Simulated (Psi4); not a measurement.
# C2H3FO (acetyl fluoride) at wB97X-V/aug-cc-pVDZ

What is the vertical singlet–triplet gap of C2H3FO (acetyl fluoride) at wB97X-V/aug-cc-pVDZ? The job is set up through a Python script.

Program for the calculation: Psi4 1.11.

**Experimental background.**

NIST CCCBDB quotes, for the gas: dipole moment 2.96 D.

The runs below are set against these values where they give the same quantity.

**1. The structure to begin with**

C2H3FO has 7 atoms, charge 0, and is taken as a singlet. SMILES: `CC(=O)F`. The shape is that of a PBE0-D4/def2-TZVP optimisation.

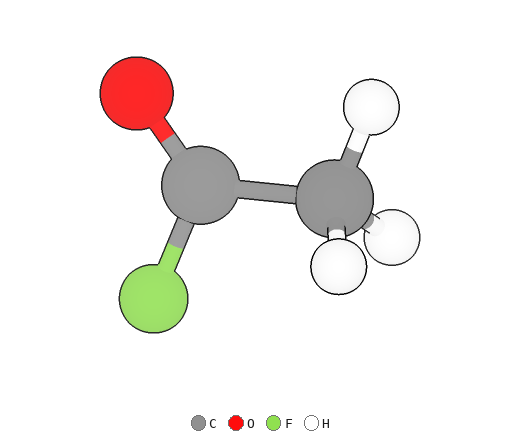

The structure, seen from a chosen angle (carbon grey, oxygen red, fluorine green, hydrogen white).

**2. A single-point energy at wB97X-V/aug-cc-pVDZ**

The input, c2h3fo.py:

```python
import psi4

psi4.set_memory(1600000000)
psi4.set_num_threads(1)
psi4.core.set_output_file('run.log', False)

geom = psi4.geometry("""
0 1
C
C 1 1.487591
O 2 1.179108 1 129.23661
F 2 1.351327 3 120.21988 1 -179.99686
H 1 1.086721 2 109.93339 3 0.00208
H 1 1.091693 5 110.35991 2 -120.7854
H 1 1.091703 5 110.35909 6 -118.42866
symmetry c1
no_reorient
no_com
""")

psi4.set_options({
    'basis': 'aug-cc-pVDZ',
    'puream': True,
    'e_convergence': 1e-09,
    'd_convergence': 1e-08,
    'scf_type': 'pk',
    'dft_radial_points': 99,
    'dft_spherical_points': 590,
})

e_tot, wfn = psi4.energy('wb97x-v', molecule=geom, return_wfn=True)
print(f'total energy {e_tot:.8f} hartree = {e_tot * 27.211386:.5f} eV')
for k, v in sorted(psi4.core.scalar_variables().items()):
    print(f'{k:45s} {v:18.10f}')
```

The run is started by

```console
$ python c2h3fo.py
```

run.log:

```text
[...]
  Running in c1 symmetry.
[...]
  Nuclear repulsion =  119.233290192534483
[...]
  Multiplicity = 1
[...]
  Nalpha       = 16
  Nbeta        = 16
[...]
    Number of basis functions: 119
[...]
   @RKS iter   1:  -252.86848532790188   -4.94858e-01   5.51924e-03 ADIIS/DIIS
[...]
   @RKS iter  12:  -253.05136647181880   -2.58638e-12   2.20280e-09 DIIS
[...]
    Orbital Energies [Eh]
    ---------------------
    Doubly Occupied:
       1A    -24.814369     2A    -19.257636     3A    -10.460177
       4A    -10.318260     5A     -1.387733     6A     -1.218624
       7A     -0.916719     8A     -0.740899     9A     -0.642051
      10A     -0.634891    11A     -0.620556    12A     -0.550047
      13A     -0.542771    14A     -0.512803    15A     -0.487079
      16A     -0.423560
[...]
  @RKS Final Energy:  -253.05136647181880
   => Energetics <=
    Nuclear Repulsion Energy =            119.2332901925344828
    One-Electron Energy =                -582.8945887610615273
    Two-Electron Energy =                 232.3328188525208589
    DFT Exchange-Correlation Energy =     -21.8528003657915555
    Empirical Dispersion Energy =           0.0000000000000000
    VV10 Nonlocal Energy =                  0.1299136099789593
    Total Energy =                       -253.0513664718187954
[...]
 Multipole Moments:
 ------------------------------------------------------------------------------------
     Multipole            Electronic (a.u.)      Nuclear  (a.u.)        Total (a.u.)
 ------------------------------------------------------------------------------------
 L = 1.  Multiply by 2.5417464519 to convert [e a0] to [Debye]
 Dipole X            :          0.0000703           -0.0000884           -0.0000181
 Dipole Y            :          1.6514268           -1.4380426            0.2133842
 Dipole Z            :          4.4144743           -5.5793643           -1.1648901
 Magnitude           :                                                    1.1842726
[...]
```

The script printed:

```text
total energy -253.05136647 hartree = -6885.87841 eV
CURRENT ENERGY                                   -253.0513664718
CURRENT REFERENCE ENERGY                         -253.0513664718
DD SOLVATION ENERGY                                 0.0000000000
DFT FUNCTIONAL TOTAL ENERGY                      -253.0513664718
DFT TOTAL ENERGY                                 -253.0513664718
DFT VV10 ENERGY                                     0.1299136100
DFT XC ENERGY                                     -21.8528003658
GRID ELECTRONS ALPHA                               16.0000001009
GRID ELECTRONS BETA                                16.0000001009
GRID ELECTRONS TOTAL                               32.0000002018
NUCLEAR REPULSION ENERGY                          119.2332901925
ONE-ELECTRON ENERGY                              -582.8945887611
PCM POLARIZATION ENERGY                             0.0000000000
PE ENERGY                                           0.0000000000
SCF ITERATION ENERGY                             -253.0513664718
SCF ITERATIONS                                     12.0000000000
SCF TOTAL ENERGY                                 -253.0513664718
TWO-ELECTRON ENERGY                               232.3328188525
XC GRID RADIAL POINTS                              99.0000000000
XC GRID SPHERICAL POINTS                          590.0000000000
XC GRID TOTAL POINTS                           392799.0000000000
```

Run time: 86 s. Hardware: 1 thread of Intel Xeon 6975P-C (Granite Rapids), shared host; peak memory 0.94 GiB.

**3. The triplet at the same level**

The input, c2h3fo.xyz:

```xyz
7
C2H3FO
C      0.485310     0.015050     0.443640
C     -0.694890    -0.034350    -0.460580
O     -1.835410    -0.165690    -0.191770
F     -0.310690     0.097630    -1.749400
H      0.165320    -0.091900     1.476660
H      1.180650    -0.783140     0.176830
H      1.009710     0.962410     0.304610
```

The input, calc.py:

```python
import psi4

psi4.set_memory('1600 MB')
psi4.set_num_threads(1)
psi4.set_output_file('output.dat', False)

with open('c2h3fo.xyz') as f:
    atoms = ''.join(f.readlines()[2:])
mol = psi4.geometry('0 3\n' + atoms + 'symmetry c1')

options = {'basis': 'aug-cc-pVDZ', 'reference': 'uks', 'puream': True, 'e_convergence': 1e-09, 'd_convergence': 1e-08, 'scf_type': 'pk', 'dft_radial_points': 99, 'dft_spherical_points': 590, 'maxiter': 100}
psi4.set_options(options)

e_tot = psi4.energy('wb97x-v')
print('E =', round(e_tot, 9))
```

The run is started by

```console
$ python calc.py
```

output.dat:

```text
[...]
  Running in c1 symmetry.
[...]
  Nuclear repulsion =  119.233300920272825
[...]
  Multiplicity = 3
[...]
  Nalpha       = 17
  Nbeta        = 15
[...]
    Number of basis functions: 119
[...]
   @UKS iter   1:  -252.72363548847747   -3.50008e-01   3.96935e-03 ADIIS/DIIS
[...]
   @UKS iter  15:  -252.84392110553190   -1.11697e-11   7.32212e-09 DIIS
[...]
   @S^2 Observed:                2.006317369E+00
[...]
    Orbital Energies [Eh]
    ---------------------
    Alpha Occupied:
       1A    -24.810344     2A    -19.343809     3A    -10.375395
       4A    -10.315505     5A     -1.385098     6A     -1.287410
       7A     -0.905428     8A     -0.747622     9A     -0.679535
      10A     -0.649463    11A     -0.649283    12A     -0.558646
      13A     -0.545435    14A     -0.530764    15A     -0.517664
      16A     -0.499852    17A     -0.214533
    Alpha Virtual:
      18A      0.033283    19A      0.058018    20A      0.059947
      21A      0.074122    22A      0.115171    23A      0.115824
      24A      0.120206    25A      0.142130    26A      0.145117
[...]
  @UKS Final Energy:  -252.84392110553190
   => Energetics <=
    Nuclear Repulsion Energy =            119.2333009202728249
    One-Electron Energy =                -582.6101253446959163
    Two-Electron Energy =                 232.2761607794983831
    DFT Exchange-Correlation Energy =     -21.8731112778894392
    Empirical Dispersion Energy =           0.0000000000000000
    VV10 Nonlocal Energy =                  0.1298538172822508
    Total Energy =                       -252.8439211055319049
[...]
 Multipole Moments:
 ------------------------------------------------------------------------------------
     Multipole            Electronic (a.u.)      Nuclear  (a.u.)        Total (a.u.)
 ------------------------------------------------------------------------------------
 L = 1.  Multiply by 2.5417464519 to convert [e a0] to [Debye]
 Dipole X            :         -3.1869778            3.5622939            0.3753161
 Dipole Y            :         -0.0202014            0.0173810           -0.0028205
 Dipole Z            :         -3.9877094            4.5284685            0.5407590
 Magnitude           :                                                    0.6582480
[...]
```

The script printed:

```text
E = -252.843921106
```

It took 1.9 min on 1 thread of Intel Xeon 6975P-C (Granite Rapids), shared host; peak memory 0.95 GiB.

**4. What came out**

Level: wB97X-V/aug-cc-pVDZ.

| quantity | value |
| --- | --- |
| singlet: total energy | -253.05137 Eh |
| singlet: dipole moment | 3.01 D |
| singlet: HOMO energy | -11.53 eV |
| singlet: LUMO energy | 0.82 eV |
| singlet: HOMO–LUMO gap | 12.35 eV |
| triplet: total energy | -252.84392 Eh |
| triplet: dipole moment | 1.67 D |
| triplet: HOMO energy (highest over α and β) | -5.84 eV |
| triplet: LUMO energy (lowest over α and β) | -3.66 eV |
| triplet: ⟨S²⟩ | 2.006 |
| vertical energy of the triplet above the singlet | 5.645 eV |

What this shows: At this shape the triplet lies 5.64 eV (545 kJ/mol) above the singlet. At wB97X-V/aug-cc-pVDZ: Experiment gives 2.96 D for the dipole moment (NIST CCCBDB), so the computed value is 0.05 D (1.7 %) too high.
